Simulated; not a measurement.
## Single-point calculation, with input and output: NH3

The run: single-point calculation of NH3. Method and program: RHF-MP2, frozen core/def2-QZVPPD.

The geometry is one partner of a complex, in the basis of both. The input adds 4 ghost centres (basis functions without nuclei or electrons, not drawn) at the places of a partner molecule, so the energy is that in the basis of the pair. The geometry comes from this level: PBE0-D4/def2-TZVP.

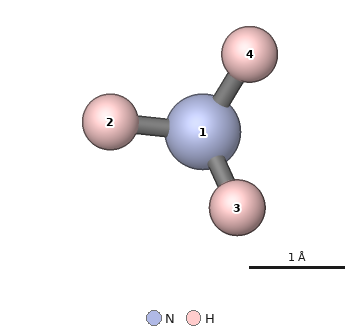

The structure as given in the input (ball-and-stick view, seen on its broad side; atoms are numbered from 1 in the order of the input). Bond lengths as drawn: H–N 1.01 Å.

Input file
```yaml
crystal:
  periodic: [false, false, false]
  atoms:
    - {symbol: N, position_ang: [0.017804, -0.064221, -1.566942]}
    - {symbol: H, position_ang: [-0.086626, -0.854163, -2.191841]}
    - {symbol: H, position_ang: [-0.638518, 0.645916, -1.867377]}
    - {symbol: H, position_ang: [0.946872, 0.312496, -1.709104]}
basis:
  gaussian:
    orbitals: "def2-QZVPPD.json"
    ghost_atoms:
      - {symbol: P, position_ang: [0.183282, 0.454145, 1.596591]}
      - {symbol: H, position_ang: [-1.157871, 0.079376, 1.338325]}
      - {symbol: H, position_ang: [0.051420, 0.281851, 3.004417]}
      - {symbol: H, position_ang: [0.683638, -0.855500, 1.395831]}
correlation: {method: mp2}
```

Run on 2 threads of Arm Neoverse V1, 23 GiB of memory available, shared host.

Command:
```bash
dft run in.yaml --threads 2 --pin off --events-out ev --progress --plain --max-ram 5222MiB
```

The program's output
```
Functional definition: HF
  name "HF"
  cite "Fock, Z. Phys. 61, 126 (1930) doi:10.1007/BF01340294"
  parent pbe
  exchange = exact_x
  correlation = 0
1933 factors; integrals over basis functions are off by at most 9.9e-4 eV
mean field evaluation 1: about -1528.0182 eV, gradient 3.2e1 eV
mean field evaluation 2: about -1528.0183 eV, gradient 3.2e1 eV
mean field evaluation 4: about -1529.9369 eV, gradient 1.6e0 eV
mean field evaluation 8: about -1529.9489 eV, gradient 7.3e-4 eV
mean field -1529.94887612 eV, -56.2245841609 hartree, gradient 7.3e-7 eV, S^2 0.000000; 0 other end points of the search recorded, 0 dependent functions left out
1 core orbitals not correlated: weight in the atoms' cores, before any rotation towards them, 1.000 or more for the frozen orbitals, at most 0.000 for the correlated occupied ones
reference -1529.94887612 eV, -56.2245841609 hartree; 4, 4 occupied and 332, 332 virtual orbitals, 1933 factors
second order -6.85404946 eV of doubles, -0.00000000 eV of singles
Total energy: -1536.80292558 eV, -56.4764658328 hartree
```

Results in brief

| quantity | value |
| --- | --- |
| outcome | converged |
| total energy | −1536.8029 eV |
| mean-field energy | −1529.9489 eV |
| SCF solution under orbital rotations | stable |
| wall time | 8 s (CPU time 15 s) |
| peak memory | 1.1 GiB |
